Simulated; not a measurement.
# Vibrational spectrum of crystalline cubic BN

BN, cubic, space group F4̄3m (No. 216); a = 3.580 Å. Frequencies computed with LDA by finite displacements in a 4 × 4 × 4 supercell (a plane-wave cutoff of 420 eV and 12 × 12 × 12 k-points for the unit cell), at the computed lattice constants. The density of states beside it is slightly smoothed.

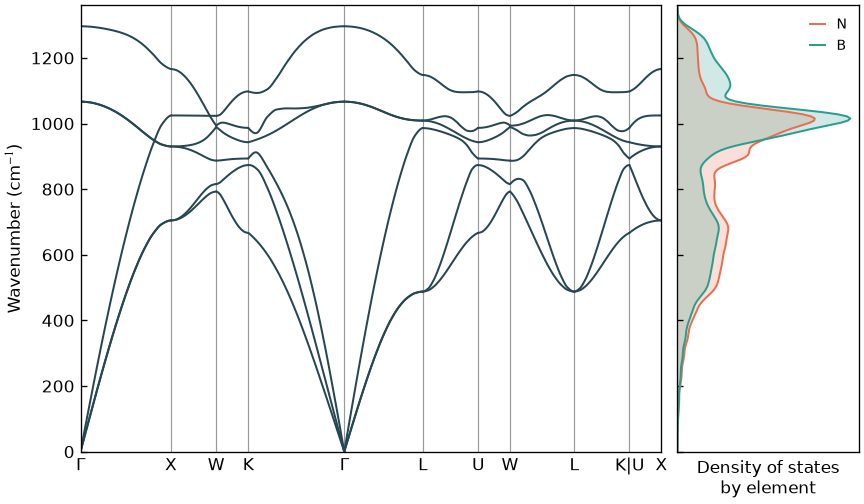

With two atoms in the primitive cell there are six branches, three of them acoustic. The top of the dispersion is 1296 cm⁻¹, reached at Γ. The slopes of the acoustic branches next to Γ give speeds of sound towards X of 11.1 km/s for the two transverse waves and 15.4 km/s for the longitudinal one. The zero-point energy comes to 161 meV per atom. Close to Γ the long-range electric field of the longitudinal optical vibrations matters: towards X the highest mode starts at 1296 cm⁻¹, while without that field no zone-centre mode would lie above 1067 cm⁻¹.

| point | frequencies (cm⁻¹) |
| --- | --- |
| Γ | 0.0 (3×), 1067 (2×), 1296 |
| X | 705 (2×), 930 (2×), 1025, 1166 |
| W | 793, 816, 887, 990, 994, 1024 |
| K | 667, 873, 893, 943, 987, 1098 |
| L | 488 (2×), 986, 1009 (2×), 1148 |
| U | 667, 873, 893, 943, 987, 1098 |

Run time: 3.3 min on 1 × NVIDIA GB200 with 18 threads of Arm Neoverse V2, shared host (finite-displacement phonons and thermal conductivity, LDA, BN, 2 atoms in the unit cell, k-mesh 12×12×12, cutoff 420 eV, supercell 4×4×4, third-order supercell 4×4×4, dense mesh 29×29×29).
